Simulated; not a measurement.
# Zone-centre vibrations of K₂Se

K₂Se in the cubic space group Fm3̄m; a = 7.455 Å. Zone-centre modes computed with LDA by linear response, at the computed lattice constants. Each line is drawn with a width of 10 cm⁻¹, chosen for the plot; the lines are those of transverse modes, and the longitudinal ones of polar modes lie higher.

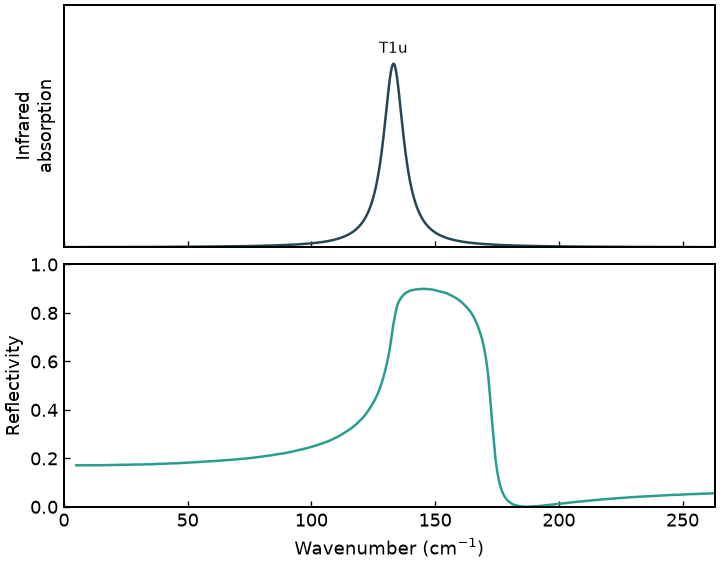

## Questions

1. At which wavenumber is the strongest infrared line?
2. How many lines does the infrared spectrum show, counting those above 3 % of the strongest?

## Answers

1. 133.2 cm⁻¹.
2. One, although there are 6 optical modes at the zone centre.

| frequency (cm⁻¹) | modes | symmetry | infrared (strongest = 100) |
| --- | --- | --- | --- |
| 127.2 | 3 | T2g | 0 |
| 133.2 | 3 | T1u | 100 |

More than 80 % of the light is reflected from about 135 to 165 cm⁻¹: the reststrahlen band. The reflectivity treats each mode as an oscillator whose damping is assumed to be 2 % of its frequency.

Measured cost: 23 s on 2 threads of Intel Xeon 6975P-C (Granite Rapids), shared host (DFPT phonons, LDA, K2Se, 3 atoms, k-mesh 6×6×6, cutoff 420 eV).
